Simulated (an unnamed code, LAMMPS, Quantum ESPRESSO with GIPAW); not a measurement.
# 29Si and 31P NMR of a model of phosphosilicate glass, part 2 of 2

LAMMPS, the unnamed code and Quantum ESPRESSO with GIPAW; PBE.

So far. Step 3 (Electric field gradients): The largest coupling is 8.6 MHz, on O20 (bridging P-O-Si).

### Step 6. Sites, surroundings and shifts

To read the numbers as a spectroscopist would, each atom is sorted by its first and second neighbours.

To turn shieldings into shifts, lines fitted to measured solids are used. 29Si: δ = (307.6 − σ) / 1.246, zero at TMS, fitted to 11 measured sites in Al2Si2O5(OH)4, Al2SiO5, BaSiO3, Li2Si2O5, LiAlSi2O6, Mg3Si4O10(OH)2, Na2Si2O5, SiO2 and SrLi2SiO4 and others, with a scatter of 1.4 ppm (standard error over the points kept); 31P: δ = (280.8 − σ) / 1.327, zero at 85 % H3PO4, fitted to 6 measured sites in AlPO4, BPO4, CaHPO4·2H2O, GaPO4, Li3PO4 and NH4H2PO4, with a scatter of 0.93 ppm (standard error over the points kept). Those crystals were relaxed in atoms and cell by the unnamed code on the PAW set used for this model (soft_1). The σ that goes into the lines is σ_iso plus the shape term of a spherical sample, 7.2 ppm here. No line is used for 43Ca: fewer than four measured compounds were at hand. The silicon line rests on four-coordinate oxides alone.

The shieldings hold no macroscopic shape term. Neighbours count within bond cut-offs, each next neighbour once, also across a shared edge; Qn counts bridges to any network cation, and angles are those at anions between two network cations; modifiers count anions within a fixed reach (Li 2.6, Na and Ca 3.0, Sr 3.2, Ba 3.4, K 3.45 Å to O), and bonds to H stay out of an anion's mean; (×n) marks like atoms. Qn is a tetrahedron with n bridging anions; a number in brackets is a coordination number. C_Q is for 23Na, 17O and 43Ca.

```csv
atom,surroundings,further,mean bond (Å),bridge angle (°),σ_iso (ppm),span (ppm),δ_iso (ppm),C_Q (MHz),η_Q
P1,Q2,next 2 Si,1.557,149,304.2,199.4,-23.1,-,-
P2,Q1,next 1 Si,1.555,172,279.8,121.2,-4.7,-,-
Si3,Q2,next 2 Si,1.642,143,399.8,162.9,-79.8,-,-
Si4,Q3,"next 1 P, 2 Si",1.640,148,431.0,122.3,-104.9,-,-
Si5,Q3,"next 1 P, 2 Si",1.642,155,431.1,134.0,-104.9,-,-
Si6,Q3,"next 1 P, 2 Si",1.650,151,427.0,106.7,-101.7,-,-
Ca7,Ca[6],-,2.392,-,1073,92,-,2.58,0.53
Ca8,Ca[6],-,2.427,-,1108,108,-,3.44,0.79
Na9,Na[4],-,2.411,-,534.4,54.3,-,-4.80,0.99
Na10,Na[6],-,2.529,-,545.5,41.0,-,4.02,0.96
Na11,Na[4],-,2.565,-,571.7,37.0,-,-3.89,0.22
Na12,Na[6],-,2.531,-,538.6,22.4,-,-2.99,0.90
O13,non-bridging Si-O,"near 2 Ca, 1 Na",1.604,-,150.2,43.8,-,-3.41,0.21
O14,non-bridging Si-O,near 3 Na,1.581,-,190.5,70.7,-,-2.12,0.50
O15,non-bridging P-O,near 3 Na,1.547,-,166.2,95.3,-,-5.65,0.04
O16,non-bridging P-O,"near 1 Ca, 1 Na",1.517,-,119.5,89.6,-,-5.44,0.12
O17,non-bridging Si-O,"near 1 Ca, 1 Na",1.590,-,180.4,84.5,-,-3.39,0.29
O18,non-bridging P-O,near 3 Na,1.545,-,165.6,96.4,-,-5.52,0.05
O19,non-bridging P-O,"near 2 Ca, 1 Na",1.547,-,104.1,87.7,-,-5.14,0.11
O20,bridging P-O-Si,-,1.603,172,178.3,103.5,-,-8.59,0.03
O21,non-bridging Si-O,"near 2 Ca, 1 Na",1.624,-,93.8,82.0,-,-2.64,0.22
O22,bridging P-O-Si,near 1 Na,1.647,149,163.0,109.5,-,-8.26,0.29
O23,non-bridging P-O,near 1 Ca,1.509,-,134.7,124.7,-,-5.58,0.21
O24,bridging Si-O-Si,near 1 Na,1.671,153,197.3,94.8,-,-6.46,0.23
O25,bridging P-O-Si,near 1 Na,1.634,149,167.5,117.5,-,-7.97,0.24
O26,bridging Si-O-Si,"near 1 Ca, 1 Na",1.662,164,181.0,71.5,-,-5.64,0.08
O27,bridging Si-O-Si,near 1 Ca,1.668,150,181.5,64.2,-,-5.92,0.21
O28,non-bridging Si-O,"near 1 Ca, 1 Na",1.577,-,140.9,92.9,-,-3.35,0.22
O29,bridging Si-O-Si,near 1 Na,1.668,123,185.5,59.7,-,-4.95,0.49
```

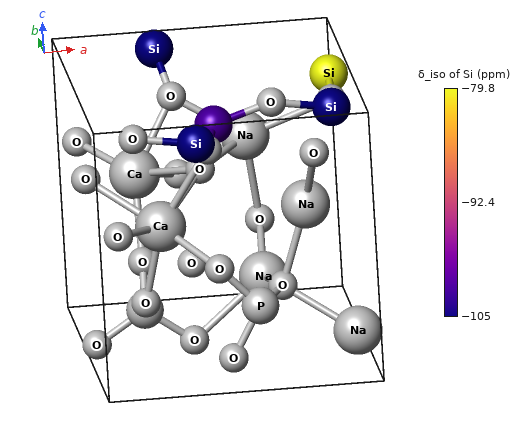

The Si atoms coloured by δ_iso. Bonds to atoms that aren't drawn are left out. Some periodic images of atoms are drawn too.

Gathered by surroundings (P_Q = |C_Q| (1 + η²/3)^½):

```csv
nucleus,surroundings,atoms,scale,mean (ppm),range (ppm),mean P_Q (MHz)
29Si,Q2,1,δ_iso,-79.8,-,-
29Si,Q3,3,δ_iso,-103.8,-104.9 to -101.7,-
31P,Q1,1,δ_iso,-4.7,-,-
31P,Q2,1,δ_iso,-23.1,-,-
23Na,Na[6],2,σ_iso,542.0,538.6 to 545.5,3.99
23Na,Na[4],2,σ_iso,553.1,534.4 to 571.7,4.73
17O,non-bridging P-O,5,σ_iso,138.0,104.1 to 166.2,5.48
17O,non-bridging Si-O,5,σ_iso,151.1,93.8 to 190.5,3.02
17O,bridging P-O-Si,3,σ_iso,169.6,163.0 to 178.3,8.34
17O,bridging Si-O-Si,4,σ_iso,186.3,181.0 to 197.3,5.82
43Ca,Ca[6],2,σ_iso,1091,1073 to 1108,3.24
```

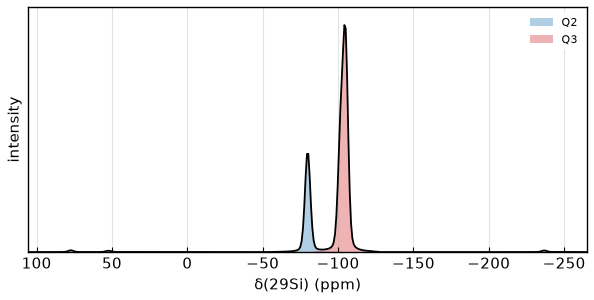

Simulated spectrum: 29Si MAS at 12.5 kHz, 9.4 T (79.6 MHz), lines broadened by 4 ppm; rigid lattice, with dipolar and J couplings left out. Well-separated maxima, weaker and overlapping ones left out (ppm: height): -80: 0.43, -104: 1.00. Spinning sidebands lie 157 ppm apart.

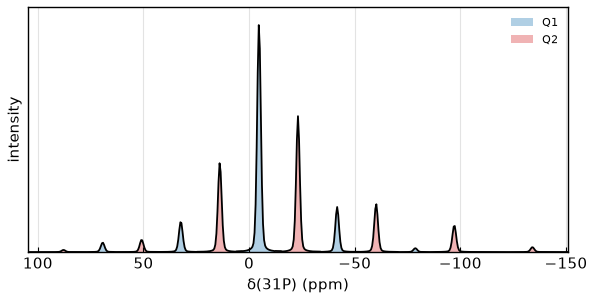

Simulated spectrum: 31P MAS at 15 kHz, 23.5 T (405.4 MHz), lines broadened by 2 ppm; rigid lattice, with dipolar and J couplings left out. Well-separated maxima, weaker and overlapping ones left out (ppm: height): 51.1: 0.05, 32.5: 0.13, 14.0: 0.39, -4.6: 1.00, -23.1: 0.60, -41.7: 0.20, -60.2: 0.21, -97.4: 0.11. Spinning sidebands lie 37 ppm apart.

### Step 7. Beside measured glasses

The compositions differ from the model's, so these are comparisons of like units and no test of the model as a whole.

```csv
nucleus,unit,quantity,"model, mean",atoms,measured,in,source
29Si,Q2,δ_iso,-79.8 ppm,1,-83 ppm,CaO–SiO2−(P2O5) glasses,"“Local structures of mesoporous bioactive glasses and their surface alterations in vitro: inferences from solid-state nuclear magnetic resonance” (2012; pmc:3270387), quoting earlier work"
29Si,Q3,δ_iso,-103.8 ppm,3,-90 ppm,CaO–SiO2−(P2O5) glasses,"“Local structures of mesoporous bioactive glasses and their surface alterations in vitro: inferences from solid-state nuclear magnetic resonance” (2012; pmc:3270387), quoting earlier work"
```

### Step 8. Summary of results

- non-bridging anions per network cation: 1.67
- 29Si in Q2: 1 atom, mean δ_iso -79.8 ppm
- 29Si in Q3: 3 atoms, mean δ_iso -103.8 ppm
- 31P in Q1: 1 atom, mean δ_iso -4.7 ppm
- 31P in Q2: 1 atom, mean δ_iso -23.1 ppm
- 23Na, Na with 6 neighbours: 2 atoms, mean σ_iso 542.0 ppm, mean P_Q 3.99 MHz
- 23Na, Na with 4 neighbours: 2 atoms, mean σ_iso 553.1 ppm, mean P_Q 4.73 MHz
- 17O, non-bridging P-O: 5 atoms, mean σ_iso 138.0 ppm, mean P_Q 5.48 MHz
- 17O, non-bridging Si-O: 5 atoms, mean σ_iso 151.1 ppm, mean P_Q 3.02 MHz
- 17O, bridging P-O-Si: 3 atoms, mean σ_iso 169.6 ppm, mean P_Q 8.34 MHz
- 17O, bridging Si-O-Si: 4 atoms, mean σ_iso 186.3 ppm, mean P_Q 5.82 MHz
- 43Ca, Ca with 6 neighbours: 2 atoms, mean σ_iso 1091 ppm, mean P_Q 3.24 MHz

The 29 atoms fall into 11 classes of surroundings; 29Si covers δ_iso -104.9 to -79.8 ppm over Q2 and Q3. The mean 29Si shift falls with the number of bridging anions, by 24 ppm per bridge from Q2 to Q3, the order on which Qn assignments rest, though with so few atoms angles weigh in as well. The mean 31P shift falls with the number of bridging anions, by 18 ppm per bridge from Q1 to Q2, the order on which Qn assignments rest, though with so few atoms angles weigh in as well. Non-bridging oxygens have smaller couplings than bridging ones (mean P_Q 4.3 against 6.9 MHz), as their bonds to the modifiers are more ionic. The cell grew by 3.2 % in volume. Of the shifts compared, 29Si in Q3 lies farthest from the measured value, by 13.8 ppm, and 29Si in Q2 nearest, by 3.2 ppm. A cell this small, quenched at 10 K/ps, samples local units but gives no reliable shares of them. Strain and the lack of motion tend to raise the couplings of tetrahedral and modifier sites above measured ones. In tests on four oxide crystals this set-up gave field gradients 4 to 9 % above those of a second PAW code at oxygen, and 6 % below at Al in corundum. Semilocal functionals place the empty d states of Ca too low, which deshields neighbouring O and F too much. The k mesh (2×2×2, shifted) is coarse and was not converged for this cell.

Wall times in the study that this comes from, which may hold more runs than are used here (Na4Ca2Si4P2O17, 29 atoms), on shared hosts:

| program | run | level | k-mesh | cutoff | hardware | wall time |
| --- | --- | --- | --- | --- | --- | --- |
| unnamed code | cell relaxation | PBE | 2×2×2 | 420 eV | 4 threads of Intel Xeon 6975P-C (Granite Rapids) | 74 s |
| unnamed code | SCF and fields at the nuclei | PBE | 2×2×2 | 420 eV | 4 threads of Intel Xeon 6975P-C (Granite Rapids) | 6 s |

Each time is that of one step. Some steps read the files of earlier runs, which need not all be listed here.

[Logs are printed without paths, hosts, clocks, repeated set-up lines and the standing remarks that a program may print on its own settings, such as how far it seeks lower states.]

[Hosts, paths, dates, database ids (printed as entryN), source tags and the programs' standing remarks are cut or masked in the printed files.]

[Where a shifted k mesh is named, it is that of the shielding runs; field gradients and relaxations by the unnamed code can have run on the unshifted mesh.]

[This study's Quantum ESPRESSO runs used a patched development version (8.0dev).]
